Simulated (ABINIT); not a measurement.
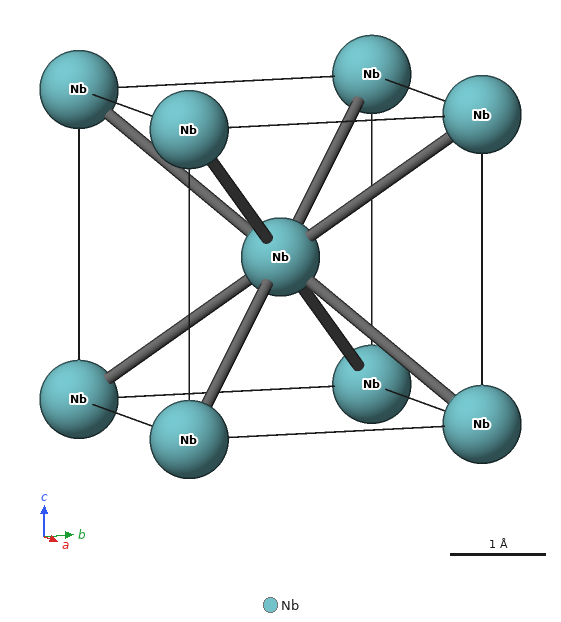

*The structure as given in the input (ball-and-stick view of the cell 2 times as large as that of the calculation, set on its symmetry axes, seen slightly off an axis). An atom can appear more than once, as a periodic image.*

Near neighbours in the periodic cell (some may lie outside the picture): Nb has 8 Nb at 2.88 Å.

Nb: optical-spectrum calculation (part 1 of 2)

System: Nb (Im-3m, 1 atom in the cell).
Method: Kohn-Sham DFT of a periodic cell, LDA, PseudoDojo NC SR LDA v0.4.1 standard, no spin polarisation (ABINIT 10.8.3).

The structure derives from an entry of the Crystallography Open Database.

The input
```
# Datasets
ndtset 3

# Pseudopotentials
pp_dirpath "./"
pseudos "Nb.upf"

# Structure
acell 2.8820459413 2.8820459413 2.8820459413 Angstrom
rprim
    -0.5773502692     0.5773502692     0.5773502692
     0.5773502692    -0.5773502692     0.5773502692
     0.5773502692     0.5773502692    -0.5773502692
ntypat 1
znucl 41
natom 1
typat 1
xred
            0.0            0.0            0.0

# Plane-wave basis
ecut 35.0

# k points
ngkpt 14 14 14
nshiftk 2
shiftk
     0.2500000000     0.2500000000     0.2500000000
    -0.2500000000    -0.2500000000    -0.2500000000
istwfk *1

# Exchange and correlation
ixc 7

# Bands and occupations
occopt 6
tsmear 0.2 eV

# SCF cycle
nstep 80

# Output
iomode 3
prteig 0
prtebands 0

# Dataset 1: ground state
nband1 11
tolvrs1 1.0e-12
prtden1 1
prtwf1 0
kptopt1 1

# Dataset 2: empty bands at fixed density
iscf2 -3
getden2 1
nband2 18
nbdbuf2 4
tolwfr2 1.0e-12
nstep2 120
prtden2 0
kptopt2 1

# Dataset 3: wave functions and velocity matrix elements in the full zone
optdriver3 8
wfk_task3 "wfk_optics_fullbz"
getwfk3 2
nband3 14
kptopt3 1
prtevk3 1
inclvkb3 2
```

File optic.abi
```
&FILES
 ddkfile_1 = 'runo_DS3_1_EVK.nc',
 ddkfile_2 = 'runo_DS3_2_EVK.nc',
 ddkfile_3 = 'runo_DS3_3_EVK.nc',
 wfkfile = 'runo_DS3_WFK.nc'
/
&PARAMETERS
 broadening = 0.005512,
 domega = 0.002,
 maxomega = 0.8,
 scissor = 0.000000,
 tolerance = 0.002
/
&COMPUTATIONS
 num_lin_comp = 1,
 lin_comp = 11,
 num_nonlin_comp = 0
/
```

Hardware: 1 thread of Arm Neoverse V1, 112 GiB of memory available, shared host.

Run as:
```bash
abinit run.abi > log 2>&1
optic optic.abi > optic.log 2>&1
```

The program's output
```
.Version 10.8.3 of ABINIT
 DATASET    1 : space group Im -3 m (#229); Bravais cI (body-center cubic)
================================================================================
 Values of the parameters that define the memory need for DATASET  1.
     intxc =       0    ionmov =       0      iscf =       7    lmnmax =       6
     lnmax =       6     mgfft =      30  mpssoang =       3    mqgrid =    3001
     natom =       1  nloc_mem =       1    nspden =       1   nspinor =       1
    nsppol =       1      nsym =      48    n1xccc =    2501    ntypat =       1
    occopt =       6   xclevel =       1
       mpw =        1264          nfft =       27000          nkpt =         168
================================================================================
================================================================================

 DATASET    2 : space group Im -3 m (#229); Bravais cI (body-center cubic)
================================================================================
 Values of the parameters that define the memory need for DATASET  2.
     intxc =       0    ionmov =       0      iscf =      -3    lmnmax =       6
     lnmax =       6     mgfft =      30  mpssoang =       3    mqgrid =    3001
     natom =       1  nloc_mem =       1    nspden =       1   nspinor =       1
    nsppol =       1      nsym =      48    n1xccc =    2501    ntypat =       1
    occopt =       6   xclevel =       1
       mpw =        1264          nfft =       27000          nkpt =         168
================================================================================
================================================================================

 DATASET    3 : space group Im -3 m (#229); Bravais cI (body-center cubic)
================================================================================
 Values of the parameters that define the memory need for DATASET  3.
     intxc =       0    ionmov =       0      iscf =       7    lmnmax =       6
     lnmax =       6     mgfft =      30  mpssoang =       3    mqgrid =    3001
     natom =       1  nloc_mem =       1    nspden =       1   nspinor =       1
    nsppol =       1      nsym =      48    n1xccc =    2501    ntypat =       1
    occopt =       6   xclevel =       1
       mpw =        1264          nfft =       27000          nkpt =         168
================================================================================
================================================================================

--------------------------------------------------------------------------------
------------- Echo of variables that govern the present computation ------------
--------------------------------------------------------------------------------
 -outvars: echo values of preprocessed input variables --------
            acell      5.4462775113E+00  5.4462775113E+00  5.4462775113E+00 Bohr
              amu      9.29063800E+01
             ecut      3.50000000E+01 Hartree
           getden1          0
           getden2          1
           getden3          0
           getwfk1          0
           getwfk2          0
           getwfk3          2
             iscf1          7
             iscf2         -3
             iscf3          7
              ixc           7
           jdtset        1    2    3
                       outvar_i_n : Printing only first  50 k-points.
         kptrlatt       14    0   14      0   14   14    -14  -14    0
          kptrlen      8.80434740E+01
            natom           1
            nband1         11
            nband2         18
            nband3         14
           nbdbuf1          0
           nbdbuf2          4
           nbdbuf3          0
           ndtset           3
            ngfft          30      30      30
             nkpt         168
            nstep1         80
            nstep2        120
            nstep3         80
             nsym          48
           ntypat           1
                       prtocc : prtvol=0, do not print more k-points.
                       prtocc : prtvol=0, do not print more k-points.
                       prtocc : prtvol=0, do not print more k-points.
           occopt           6
        optdriver1          0
        optdriver2          0
        optdriver3          8
           prtden1          1
           prtden2          0
           prtden3          1
        prtebands           0
           prteig           0
           prtevk1          0
           prtevk2          0
           prtevk3          1
            prtwf1          0
            prtwf2          1
            prtwf3          1
            rprim     -5.7735026920E-01  5.7735026920E-01  5.7735026920E-01
                       5.7735026920E-01 -5.7735026920E-01  5.7735026920E-01
                       5.7735026920E-01  5.7735026920E-01 -5.7735026920E-01
           shiftk      5.00000000E-01  5.00000000E-01 -5.00000000E-01
          spgroup         229
           tolvrs1     1.00000000E-12
           tolvrs2     0.00000000E+00
           tolvrs3     0.00000000E+00
           tolwfr1     0.00000000E+00
           tolwfr2     1.00000000E-12
           tolwfr3     0.00000000E+00
           tsmear      7.34986444E-03 Hartree
            typat      1
         wfk_task1          0
         wfk_task2          0
         wfk_task3          7
                       outvars : Printing only first  50 k-points.
            znucl       41.00000

================================================================================

 chkinp: Checking input parameters for consistency, jdtset=   1.

 chkinp: Checking input parameters for consistency, jdtset=   2.

 chkinp: Checking input parameters for consistency, jdtset=   3.

================================================================================
== DATASET  1 ==================================================================

--- !DatasetInfo
iteration_state: {dtset: 1, }
dimensions: {natom: 1, nkpt: 168, mband: 11, nsppol: 1, nspinor: 1, nspden: 1, mpw: 1264, }
cutoff_energies: {ecut:  35.0, pawecutdg:  -1.0, }
electrons: {nelect:   1.30000000E+01, charge:   0.00000000E+00, occopt:   6.00000000E+00, tsmear:   7.34986444E-03, }
meta: {optdriver: 0, ionmov: 0, optcell: 0, iscf: 7, paral_kgb: 0, }
...

 Exchange-correlation functional for the present dataset will be:
  LDA: Perdew-Wang 92 LSD fit to Ceperley-Alder data - ixc=7
  J.P.Perdew and Y.Wang, PRB 45, 13244 (1992)

 Real(R)+Recip(G) space primitive vectors, cartesian coordinates (Bohr,Bohr^-1):
 R(1)= -3.1444098  3.1444098  3.1444098  G(1)=  0.0000000  0.1590124  0.1590124
 R(2)=  3.1444098 -3.1444098  3.1444098  G(2)=  0.1590124  0.0000000  0.1590124
 R(3)=  3.1444098  3.1444098 -3.1444098  G(3)=  0.1590124  0.1590124  0.0000000
 Unit cell volume ucvol=  1.2435905E+02 bohr^3
 Angles (23,13,12)=  1.09471221E+02  1.09471221E+02  1.09471221E+02 degrees

 getcut: wavevector=  0.0000  0.0000  0.0000  ngfft=  30  30  30
         ecut(hartree)=     35.000   => boxcut(ratio)=   2.06834

--- Pseudopotential description ------------------------------------------------
- pspini: atom type   1  psp file is ./Nb.upf
  41.00000  13.00000  180309                  znucl, zion, pspdat
12 -1012 2 -1 1640                            pspcod,pspxc,lmax,lloc,mmax
     nproj     2     2     2

   2.03025273E+02                                ecore*ucvol(ha*bohr**3)
--------------------------------------------------------------------------------

================================================================================

--- !BeginCycle
iteration_state: {dtset: 1, }
solver: {iscf: 7, nstep: 80, nline: 4, wfoptalg: 0, }
tolerances: {tolvrs: 1.00E-12, }
...

     iter   Etot(hartree)      deltaE(h)  residm     vres2
 ETOT  1  -62.312455335163    -6.231E+01 1.044E-01 7.557E+01
 ETOT  2  -62.341655296673    -2.920E-02 4.372E-02 1.018E+01
 ETOT  3  -62.344013042406    -2.358E-03 2.852E-03 2.170E-03
 ETOT  4  -62.344014368102    -1.326E-06 2.071E-03 4.009E-05
 ETOT  5  -62.344014375529    -7.427E-09 2.646E-03 1.056E-07
 ETOT  6  -62.344014375552    -2.328E-11 8.775E-04 2.762E-10
 ETOT  7  -62.344014375552    -2.842E-13 1.710E-03 3.059E-12
 ETOT  8  -62.344014375552     2.416E-13 6.211E-04 5.234E-15

 At SCF step    8       vres2   =  5.23E-15 < tolvrs=  1.00E-12 =>converged.

 Cartesian components of stress tensor (hartree/bohr^3)
  sigma(1 1)=  4.56035164E-04  sigma(3 2)=  0.00000000E+00
  sigma(2 2)=  4.56035164E-04  sigma(3 1)=  0.00000000E+00
  sigma(3 3)=  4.56035164E-04  sigma(2 1)=  0.00000000E+00
```
